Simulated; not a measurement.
# LaVO3: which magnetic order is lowest

Aim: find out whether LaVO3 carries moments, and which collinear order costs least.

Main program and level: unnamed code; PBEsol with U = 3.2 eV on V d; plane-wave spin-polarised DFT, collinear, default PAW files, self-consistent single point.

## (1) The starting structure

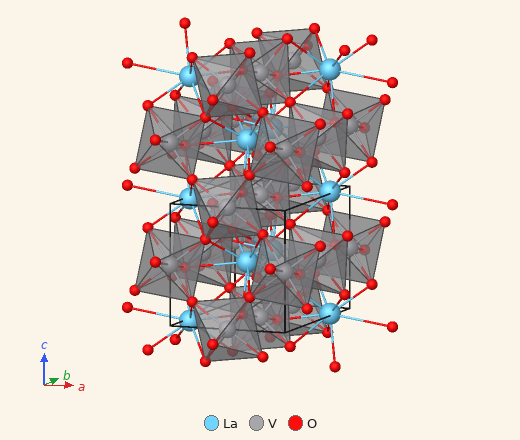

Start, viewed slightly off an axis; lanthanum blue, vanadium grey, oxygen red. 1×1×2 cells are drawn. Some periodic images of atoms are drawn too.

## (2) Order 1, typed as ferro ++++

The density is converged from the given moments; the state reached depends on that start.

All moments start parallel, the simplest order.

Input file input.yaml:

```yaml
crystal:
  lattice:
    - [5.5581, 0.0, 0.0]
    - [0.0, 7.83421, 0.0]
    - [0.0, 0.0, 5.54862]
  atoms:
    - { symbol: La, position: [0.0318, 0.25, 0.9954] }
    - { symbol: La, position: [0.4682, 0.75, 0.4954] }
    - { symbol: La, position: [0.5318, 0.25, 0.5046] }
    - { symbol: La, position: [0.9682, 0.75, 0.0046] }
    - { symbol: V, position: [0.5, 0.0, 0.0], spin: 2.0 }
    - { symbol: V, position: [0.0, 0.0, 0.5], spin: 2.0 }
    - { symbol: V, position: [0.0, 0.5, 0.5], spin: 2.0 }
    - { symbol: V, position: [0.5, 0.5, 0.0], spin: 2.0 }
    - { symbol: O, position: [0.4876, 0.25, 0.0724] }
    - { symbol: O, position: [0.0124, 0.75, 0.5724] }
    - { symbol: O, position: [0.9876, 0.25, 0.4276] }
    - { symbol: O, position: [0.5124, 0.75, 0.9276] }
    - { symbol: O, position: [0.2848, 0.0392, 0.7168] }
    - { symbol: O, position: [0.2152, 0.9608, 0.2168] }
    - { symbol: O, position: [0.7848, 0.4608, 0.7832] }
    - { symbol: O, position: [0.7152, 0.5392, 0.2832] }
    - { symbol: O, position: [0.7152, 0.9608, 0.2832] }
    - { symbol: O, position: [0.7848, 0.0392, 0.7832] }
    - { symbol: O, position: [0.2152, 0.5392, 0.2168] }
    - { symbol: O, position: [0.2848, 0.4608, 0.7168] }
magnetization:
  spin_polarized: true
kpoints:
  mp_grid: { grid: [6, 4, 6] }
hamiltonian:
  xc: pbesol
  hubbard: { sites: [{ species: V, l: d, u_eff: 3.2 }] }
scf:
  occupations: { method: fermi_dirac, width: 0.02 }
checkpoint:
  write: ground.run
  compress: false
  write_wavefunctions: false
  write_every: 100000
```

On the command line:

```
$ dft run input.yaml --threads 32 --pin off --max-ram 92160MiB --backend cuda --events-out ev --progress --plain --runs-dir out --max-vram 78GiB
```

Numbers of over 12 decimals in the logs are rounded to 6 here.

What it wrote:

```text
La: projections on atomic orbitals take those of the free atom [Kr 4d10] 4f0 5s2 5p6 5d1 6s2, of charge +0.00 (hamiltonian.pseudopotentials.projection_atoms); the dataset's partial waves leave at most 1.9e-5 of an orbital's norm unspanned inside its sphere
V: projections on atomic orbitals take those of the free atom [Ne] 3s2 3p6 3d3 4s2, of charge +0.00 (hamiltonian.pseudopotentials.projection_atoms); the dataset's partial waves leave at most 5.8e-7 of an orbital's norm unspanned inside its sphere
O: projections on atomic orbitals take those of the free atom [He] 2s2 2p4, of charge +0.00 (hamiltonian.pseudopotentials.projection_atoms); the dataset's partial waves leave at most 1.9e-8 of an orbital's norm unspanned inside its sphere
Engine: dft, aarch64-unknown-linux-gnu
Pseudopotentials: kind: paw
Pseudopotential: La, paw, valence charge 11, recommended cutoff 420 eV (normal), La.paw
Pseudopotential: V, paw, valence charge 13, recommended cutoff 420 eV (normal), V.paw
Pseudopotential: O, paw, valence charge 6, recommended cutoff 420 eV (normal), O.paw
Functional definition: PBEsol
  exchange = pbesol_x
  correlation = pbesol_c
[...]
Crystal: 20 atoms, lattice volume = 241.605 Å³
Basis set: ecut = 420 eV, 4751 PW (Γ)
Bands: 108, of which v1, the nominal top of the filled ones, is band 84 counted from 1 (83 counted from 0)
Symmetry: 8 space group operations
Space group: Pnma (ITA 62), of the structure as read, at distance tolerance 6.2e-5 Å
Magnetic group: BNS 62.441 (UNI 539), of the structure as read, at distance tolerance 6.2e-5 Å
k-points: 48 of 144
Non-local potential: La, projectors of the file, l = 0: 3, l = 1: 2, l = 2: 2, l = 3: 3
Non-local potential: V, projectors of the file, l = 0: 3, l = 1: 2, l = 2: 3, l = 3: 1
Non-local potential: O, projectors of the file, l = 0: 2, l = 1: 2, l = 2: 1
PAW form: soft (Blöchl's): semilocal exchange-correlation on the pseudo side does not see the compensation charge
PAW frozen core: La, regenerated for the run's functional, and the local potential with it (the file was generated under x = pbe(κ = 0.804, μ = 0.219515), c = pbe(β = 0.066725))
PAW frozen core: V, regenerated for the run's functional, and the local potential with it (the file was generated under x = pbe(κ = 0.804, μ = 0.219515), c = pbe(β = 0.066725))
PAW frozen core: O, regenerated for the run's functional, and the local potential with it (the file was generated under x = pbe(κ = 0.804, μ = 0.219515), c = pbe(β = 0.066725))
PAW one-centre angular grid: La, 590 points (default); XC on 64 Gauss nodes
PAW one-centre angular grid: V, 590 points (default); XC on 64 Gauss nodes
PAW one-centre angular grid: O, 110 points (default); XC on 64 Gauss nodes
Initial density: superposition of atomic densities (chi_scale 0.1, normalization cell, long waves kept (reshape's long-wave potential 0.00 eV rms))
Starting moments: Σ|m| = 8 μB on 4 of 20 sites
Initial wavefunctions: pseudopotential atomic-orbital guess
[...]
Functional: x = pbesol(κ = 0.804, μ = 0.123457), c = pbesol(β = 0.046)
SCF iter   1: F=—  HF=-42933.949700 eV  |F-HF|=—  |Δ(HF+E_count)|=         —  Δρ=4.24e-2 (↑4.24e-2 ↓2.77e-2)  dr2=8.41e0  dr2_m=5.11e-1  M=8.000 μB ∫|m|=9.196 μB  β_m=1.00  ethr=3.10e-3  ⟨swp⟩=4.2  Hψ=33848  notcnv=0
preconditioner: auto → Kerker (q_TF=auto, 2.568 Å⁻¹)  [metal: Δε(μ)=0.002 eV  Ē_g=10.317 eV  σ=0.020 eV  W_gap=0.02  n_scr=66 (ndim 8)  ℏωp=27.0 eV  f_vac=0.000  D(μ)=14.40/eV (n_scr^D=128)]
spin=Collinear: Kerker preconditioning applied to the charge; magnetization (m = ρ↑ − ρ↓) channel mixes plain (no charge-response kernel on spin).
SCF iter   2: F=—  HF=-42933.996359 eV  |F-HF|=—  |Δ(HF+E_count)|=   4.67e-2  Δρ=1.78e-2 (↑1.78e-2 ↓1.62e-2)  dr2=2.14e0  dr2_m=2.33e-2  M=8.000 μB ∫|m|=9.166 μB  β_m=1.00  ethr=3.10e-3  ⟨swp⟩=3.1  Hψ=18084  notcnv=0  defer=959
[...]
SCF iter  15: F=—  HF=-42936.278801 eV  |F-HF|=—  |Δ(HF+E_count)|=   2.40e-1  Δρ=1.80e-2 (↑1.80e-2 ↓5.13e-3)  dr2=4.21e-1  dr2_m=9.28e-2  M=8.000 μB ∫|m|=8.592 μB  β_m=0.30  ethr=1.80e-6  ⟨swp⟩=3.3  Hψ=20053  notcnv=0  defer=1121
Mixer restart at iter 15: flushing history
[...]
SCF 1 converged in 80 iterations: F = -42936.555245 eV  dr2 = 2.41e-8
[...]
SCF 2 converged in 36 iterations: F = -42935.488918 eV  dr2 = 3.42e-8
[...]
SCF converged after 80 iterations
[...]
E_paw        = -27490.649401  (= ΣΔE_a)
  E_vpaw       = -1476.512126  (= ΣTr[D̂ρ^β])
  E_aug_tail   = 0.030354  (compensation charges beyond the density's cutoff)
  E_ewald      = -13010.970539
  E_core_change = 1.700209  (= ΣΔE_core)
  E_smearing   = -0.000000  (= −TS)
  E_closure    = 0.000000  (closes the sum)
  Σ components = -42936.555245   (vs F -42936.555245, Δ=0.00e0)
--- Band table (eV; the first three rows and the last of 96) ---
  k-point 0 ↑: bands = ["-51.7129", "-51.7121", "-51.7119", "-51.7115", "-25.9252", "-25.9147", "-25.9096", "-25.8994", "-25.6514", "-25.6476", "-25.6349", "-25.6299", "-25.5235", "-25.5192", "-25.5098", "-25.5055", "-18.6067", "-18.5380", "-18.4837", "-18.4297", "-6.2487", "-5.5832", "-5.5824", "-5.4061", "-5.3081", "-5.1957", "-4.8742", "-4.8723", "-4.8508", "-4.8155", "-4.6204", "-4.5890", "-2.4586", "-2.3819", "- [...]
  k-point 1 ↑: bands = ["-51.7128", "-51.7121", "-51.7120", "-51.7116", "-25.9241", "-25.9137", "-25.9106", "-25.9004", "-25.6502", "-25.6463", "-25.6359", "-25.6310", "-25.5234", "-25.5196", "-25.5096", "-25.5059", "-18.5973", "-18.5309", "-18.4901", "-18.4364", "-6.1805", "-5.7512", "-5.6828", "-5.3929", "-5.1757", "-5.1378", "-5.0681", "-4.9358", "-4.7726", "-4.7536", "-4.6445", "-4.6255", "-2.4265", "-2.3959", "- [...]
  k-point 2 ↑: bands = ["-51.7127", "-51.7121", "-51.7120", "-51.7117", "-25.9213", "-25.9135", "-25.9109", "-25.9032", "-25.6470", "-25.6429", "-25.6387", "-25.6340", "-25.5228", "-25.5207", "-25.5090", "-25.5068", "-18.5727", "-18.5181", "-18.5023", "-18.4549", "-5.9865", "-5.9198", "-5.8569", "-5.3683", "-5.3566", "-5.1171", "-5.1058", "-4.9551", "-4.7255", "-4.7157", "-4.6987", "-4.6403", "-2.3629", "-2.3517", "- [...]
  k-point 47 ↓: bands = ["-49.8811", "-49.8811", "-49.8811", "-49.8811", "-24.5140", "-24.5140", "-24.5140", "-24.5140", "-23.7475", "-23.7475", "-23.7475", "-23.7475", "-23.4101", "-23.4101", "-23.4101", "-23.4101", "-18.4894", "-18.4894", "-18.4894", "-18.4894", "-5.9535", "-5.9535", "-5.9535", "-5.9535", "-5.0789", "-5.0789", "-5.0789", "-5.0789", "-4.5850", "-4.5850", "-4.5850", "-4.5850", "-2.0780", "-2.0780", " [...]
Occupation matrices written to <dir>
```

Run time: 100 s. Hardware: 1 × NVIDIA GB200 with 32 threads of Arm Neoverse V2, shared host; peak memory 5.1 GiB; 26 min of CPU time.

Site moment by atom:

| atom | site moment (μB) |
| --- | --- |
| La1 | 0.02 |
| La2 | 0.02 |
| La3 | 0.02 |
| La4 | 0.02 |
| V5 | 1.50 |
| V6 | 1.50 |
| V7 | 1.50 |
| V8 | 1.50 |
| O9 | 0.01 |
| O10 | 0.01 |
| O11 | 0.01 |
| O12 | 0.01 |
| O13 | 0.00 |
| O14 | 0.00 |
| O15 | 0.00 |
| O16 | 0.00 |
| O17 | 0.00 |
| O18 | 0.00 |
| O19 | 0.00 |
| O20 | 0.00 |

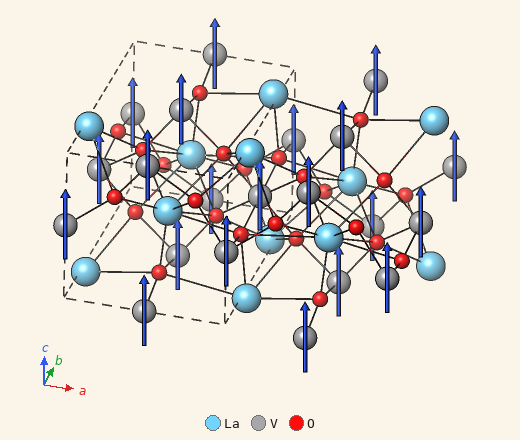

Site moment as arrows, the longest 1.50 μB. Up and down stand for the sign. Arrows give size and sign along the axis of quantisation, drawn up and down the page. 2×1×1 cells are drawn. Some periodic images of atoms are drawn too.

The run ends ferromagnetic, with moments up to 1.50 μB.

## (3) Run 2 (antiferro +−+−)

Now an order with opposed moments, at the same cutoff and smearing.

The shells start from the occupation matrices of the lowest run so far, in the hope that the orders share one orbital state.

Input file input.yaml:

```yaml
crystal:
  lattice:
    - [5.5581, 0.0, 0.0]
    - [0.0, 7.83421, 0.0]
    - [0.0, 0.0, 5.54862]
  atoms:
    - { symbol: La, position: [0.0318, 0.25, 0.9954] }
    - { symbol: La, position: [0.4682, 0.75, 0.4954] }
    - { symbol: La, position: [0.5318, 0.25, 0.5046] }
    - { symbol: La, position: [0.9682, 0.75, 0.0046] }
    - { symbol: V, position: [0.5, 0.0, 0.0], spin: 2.0 }
    - { symbol: V, position: [0.0, 0.0, 0.5], spin: -2.0 }
    - { symbol: V, position: [0.0, 0.5, 0.5], spin: 2.0 }
    - { symbol: V, position: [0.5, 0.5, 0.0], spin: -2.0 }
    - { symbol: O, position: [0.4876, 0.25, 0.0724] }
    - { symbol: O, position: [0.0124, 0.75, 0.5724] }
    - { symbol: O, position: [0.9876, 0.25, 0.4276] }
    - { symbol: O, position: [0.5124, 0.75, 0.9276] }
    - { symbol: O, position: [0.2848, 0.0392, 0.7168] }
    - { symbol: O, position: [0.2152, 0.9608, 0.2168] }
    - { symbol: O, position: [0.7848, 0.4608, 0.7832] }
    - { symbol: O, position: [0.7152, 0.5392, 0.2832] }
    - { symbol: O, position: [0.7152, 0.9608, 0.2832] }
    - { symbol: O, position: [0.7848, 0.0392, 0.7832] }
    - { symbol: O, position: [0.2152, 0.5392, 0.2168] }
    - { symbol: O, position: [0.2848, 0.4608, 0.7168] }
magnetization:
  spin_polarized: true
kpoints:
  mp_grid: { grid: [6, 4, 6] }
hamiltonian:
  xc: pbesol
  hubbard:
    occupation_matrices:
      a4_more:
        matrix:
          - [0.7545, 0.1177, -0.3001, -0.1016, 0.0079]
          - [0.1177, 0.2968, -0.0721, -0.0255, -0.0666]
          - [-0.3001, -0.0721, 0.3361, 0.0883, 0.0203]
          - [-0.1016, -0.0255, 0.0883, 0.272, -0.0651]
          - [0.0079, -0.0666, 0.0203, -0.0651, 0.9591]
      a4_less:
        matrix:
          - [0.118, -0.0276, 0.0251, 0.0465, -0.0006]
          - [-0.0276, 0.2023, -0.0008, 0.0106, 0.027]
          - [0.0251, -0.0008, 0.1069, 0.0264, 0.0001]
          - [0.0465, 0.0106, 0.0264, 0.1787, 0.0064]
          - [-0.0006, 0.027, 0.0001, 0.0064, 0.0879]
      a5_more:
        matrix:
          - [0.7545, -0.1177, 0.3001, -0.1016, 0.0079]
          - [-0.1177, 0.2968, -0.0721, 0.0255, 0.0666]
          - [0.3001, -0.0721, 0.3361, -0.0883, -0.0203]
          - [-0.1016, 0.0255, -0.0883, 0.272, -0.0651]
          - [0.0079, 0.0666, -0.0203, -0.0651, 0.9591]
      a5_less:
        matrix:
          - [0.118, 0.0276, -0.0251, 0.0465, -0.0006]
          - [0.0276, 0.2023, -0.0008, -0.0106, -0.027]
          - [-0.0251, -0.0008, 0.1069, -0.0264, -0.0001]
          - [0.0465, -0.0106, -0.0264, 0.1787, 0.0064]
          - [-0.0006, -0.027, -0.0001, 0.0064, 0.0879]
      a6_more:
        matrix:
          - [0.7545, -0.1177, -0.3001, -0.1016, -0.0079]
          - [-0.1177, 0.2968, 0.0721, 0.0255, -0.0666]
          - [-0.3001, 0.0721, 0.3361, 0.0883, -0.0203]
          - [-0.1016, 0.0255, 0.0883, 0.272, 0.0651]
          - [-0.0079, -0.0666, -0.0203, 0.0651, 0.9591]
      a6_less:
        matrix:
          - [0.118, 0.0276, 0.0251, 0.0465, 0.0006]
          - [0.0276, 0.2023, 0.0008, -0.0106, 0.027]
          - [0.0251, 0.0008, 0.1069, 0.0264, -0.0001]
          - [0.0465, -0.0106, 0.0264, 0.1787, -0.0064]
          - [0.0006, 0.027, -0.0001, -0.0064, 0.0879]
      a7_more:
        matrix:
          - [0.7545, 0.1177, 0.3001, -0.1016, -0.0079]
          - [0.1177, 0.2968, 0.0721, -0.0255, 0.0666]
          - [0.3001, 0.0721, 0.3361, -0.0883, 0.0203]
          - [-0.1016, -0.0255, -0.0883, 0.272, 0.0651]
          - [-0.0079, 0.0666, 0.0203, 0.0651, 0.9591]
      a7_less:
        matrix:
          - [0.118, -0.0276, -0.0251, 0.0465, 0.0006]
          - [-0.0276, 0.2023, 0.0008, 0.0106, -0.027]
          - [-0.0251, 0.0008, 0.1069, -0.0264, 0.0001]
          - [0.0465, 0.0106, -0.0264, 0.1787, -0.0064]
          - [0.0006, -0.027, 0.0001, -0.0064, 0.0879]
    sites:
      - { site: 4, l: d, u_eff: 3.2, starting_ns: [{ spin: up, occupation_matrix: a4_more }, { spin: down, occupation_matrix: a4_less }] }
      - { site: 5, l: d, u_eff: 3.2, starting_ns: [{ spin: up, occupation_matrix: a5_less }, { spin: down, occupation_matrix: a5_more }] }
      - { site: 6, l: d, u_eff: 3.2, starting_ns: [{ spin: up, occupation_matrix: a6_more }, { spin: down, occupation_matrix: a6_less }] }
      - { site: 7, l: d, u_eff: 3.2, starting_ns: [{ spin: up, occupation_matrix: a7_less }, { spin: down, occupation_matrix: a7_more }] }
scf:
  occupations: { method: fermi_dirac, width: 0.02 }
  lower_state_search: "off"
checkpoint:
  write: ground.run
  compress: false
  write_wavefunctions: false
  write_every: 100000
```

What it wrote:

```text
[...]
concurrent solve slots: 28 of 32 are kept, ahead of what memory takes: no pass of the eigensolver takes more rounds on 28
[...]
Crystal: 20 atoms, lattice volume = 241.605 Å³
Basis set: ecut = 420 eV, 4751 PW (Γ)
Bands: 108, of which v1, the nominal top of the filled ones, is band 84 counted from 1 (83 counted from 0)
Symmetry: 4 space group operations
[...]
k-points: 56 of 144
[...]
Starting moments: Σ|m| = 8 μB on 4 of 20 sites
Starting magnetic order: altermagnet, d-wave, planar spin-momentum locking; spin-degenerate planes through Γ normal to [0 0 1], [0 1 0] of the run's lattice
[...]
SCF iter   1: F=—  HF=-42936.104416 eV  |F-HF|=—  |Δ(HF+E_count)|=         —  Δρ=4.20e-2 (↑4.20e-2 ↓4.20e-2)  dr2=7.67e0  dr2_m=1.21e0  M=0.000 μB ∫|m|=8.023 μB  β_m=0.30  ethr=3.10e-3  ⟨swp⟩=4.0  Hψ=39698  notcnv=0
[...]
spin=Collinear: Resta preconditioning applied to the charge; magnetization (m = ρ↑ − ρ↓) channel mixes plain (no charge-response kernel on spin).
SCF iter   2: F=—  HF=-42935.847761 eV  |F-HF|=—  |Δ(HF+E_count)|=   2.57e-1  Δρ=2.66e-2 (↑2.66e-2 ↓2.66e-2)  dr2=2.22e0  dr2_m=6.86e-1  M=0.000 μB ∫|m|=7.983 μB  β_m=0.30  ethr=3.10e-3  ⟨swp⟩=2.9  Hψ=18799  notcnv=0  defer=2060
[...]
SCF iter   7: F=—  HF=-42936.581698 eV  |F-HF|=—  |Δ(HF+E_count)|=   3.69e-2  Δρ=3.57e-3 (↑3.57e-3 ↓3.57e-3)  dr2=2.68e-4  dr2_m=2.81e-2  M=0.000 μB ∫|m|=7.996 μB  β_m=0.30  ethr=8.23e-7  ⟨swp⟩=2.7  Hψ=19881  notcnv=0  defer=2226
[...]
spin-set hold released at iteration 7 (site moments contracting): the magnetisation degrees of freedom join the quasi-Newton model from the next iteration; the mixer history was flushed
SCF iter   8: F=—  HF=-42936.601457 eV  |F-HF|=—  |Δ(HF+E_count)|=   1.98e-2  Δρ=2.62e-3 (↑2.62e-3 ↓2.62e-3)  dr2=1.74e-4  dr2_m=1.51e-2  M=0.000 μB ∫|m|=7.995 μB  β_m=0.65  ethr=1.59e-7  ⟨swp⟩=2.9  Hψ=24122  notcnv=0  defer=2226
[...]
SCF iter  12: F=—  HF=-42936.627320 eV  |F-HF|=—  |Δ(HF+E_count)|=   1.49e-3  Δρ=2.12e-4 (↑2.12e-4 ↓2.12e-4)  dr2=9.73e-5  dr2_m=4.97e-5  M=0.000 μB ∫|m|=7.979 μB  β_m=0.36  ethr=7.43e-8  ⟨swp⟩=3.0  Hψ=24484  notcnv=0  defer=2226
[...]
iter 31 met the thresholds in force, and the SCF goes on: an eigenvalue changes by 0.23 meV, over its tolerance of 0.07 meV (output.eigenvalues, Limitations)
[...]
SCF iter  32: F=-42936.635349 eV  HF=-42936.635349 eV  |F-HF|=5.78e-9  |Δ(HF+E_count)|=   2.28e-8  Δρ=1.22e-6 (↑1.21e-6 ↓1.22e-6)  dr2=2.56e-9  dr2_m=1.57e-9  M=0.000 μB ∫|m|=7.987 μB  ethr=8.42e-12  ⟨swp⟩=2.0  Hψ=41512  notcnv=0
SCF 1 converged in 32 iterations: F = -42936.635349 eV  dr2 = 2.56e-9
[...]
SCF converged after 32 iterations
an eigenvalue changed by more than its tolerance at an iteration that met the thresholds in force, so the SCF went on 1 time: the last check found none over its tolerance
Magnetization: 0.0000 μB (84.0000 up, 84.0000 down)
Absolute magnetization: 7.9939 μB (∫|ρ↑−ρ↓|, with the PAW one-centre terms)
[...]
Per-site moments (μB) at R_I (Å): [(-4.632099189517507e-8, 0.994399), (-4.632099188214003e-8, 0.994399), (-4.632099180530091e-8, 0.994399), (-4.632099182442485e-8, 0.994399), (1.463536, 0.824399), (-1.463535, 0.824399), (1.463536, 0.824399), (-1.463535, 0.824399), (-5.6373710758953054e-8, 0.825212), (-5.637371086383171e-8, 0.825212), (-5.637371080101279e-8, 0.825212), (-5.637371065779232e-8, 0.825212), (-0.010312, 0.824399), (0.010312, 0.824399), (-0.010312, 0.824399), (0 [...]
Free energy (F): -42936.635349 eV
[...]
Internal energy: -42936.635349 eV  (E = F + TS)
E sigma→0 (E₀):  -42936.635349 eV
Fermi energy:    13.735633 eV
[...]
--- Specified on-site occupations, and those of the state reported ---
  electrons in the specified blocks: 13.2492 specified, 13.2609 found
  site 5 (l=d) ↓: largest change of an orbital's occupation 0.2327; electrons 2.6185 specified, 2.5893 found; spectral distance 0.0282
[...]
site 4 (l=d) ↑: largest change of an orbital's occupation 0.2327; electrons 2.6185 specified, 2.5893 found; spectral distance 0.0282
[...]
Occupation matrices written to <dir>
```

Elapsed: 14 s, on 1 × NVIDIA GB200 with 32 threads; peak memory 1.7 GiB.

Site moment by atom:

| atom | site moment (μB) |
| --- | --- |
| La1 | 0.00 |
| La2 | 0.00 |
| La3 | 0.00 |
| La4 | 0.00 |
| V5 | 1.46 |
| V6 | -1.46 |
| V7 | 1.46 |
| V8 | -1.46 |
| O9 | 0.00 |
| O10 | 0.00 |
| O11 | 0.00 |
| O12 | 0.00 |
| O13 | -0.01 |
| O14 | 0.01 |
| O15 | -0.01 |
| O16 | 0.01 |
| O17 | -0.01 |
| O18 | 0.01 |
| O19 | -0.01 |
| O20 | 0.01 |

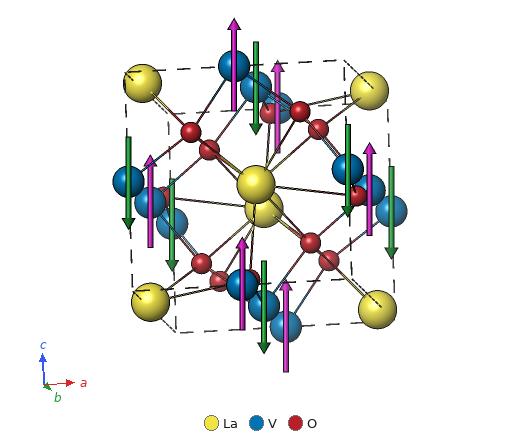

Site moment as arrows, the longest 1.46 μB. Up and down stand for the sign. Arrows give size and sign along the axis of quantisation, drawn up and down the page. The two directions have two colours. Some periodic images of atoms are drawn too.

The run ends antiferromagnetic, with moments up to 1.46 μB, 4.01 meV an atom below the first run in free energy.

(Continued in part 2 of 3.)

[Logs and program files are shortened in this print: banners, set-up blocks, solver, clock and traceback lines can be left out without a mark of their own.]

[Logs are printed without paths, hosts, clocks, repeated set-up lines and the standing remarks that a program may print on its own settings, such as how far it seeks lower states.]

[Hosts, paths, dates, database ids (printed as entryN), source tags and the programs' standing remarks are cut or masked in the printed files.]

[Where a cell is said to come from a database of computed structures, the database is the Materials Project.]
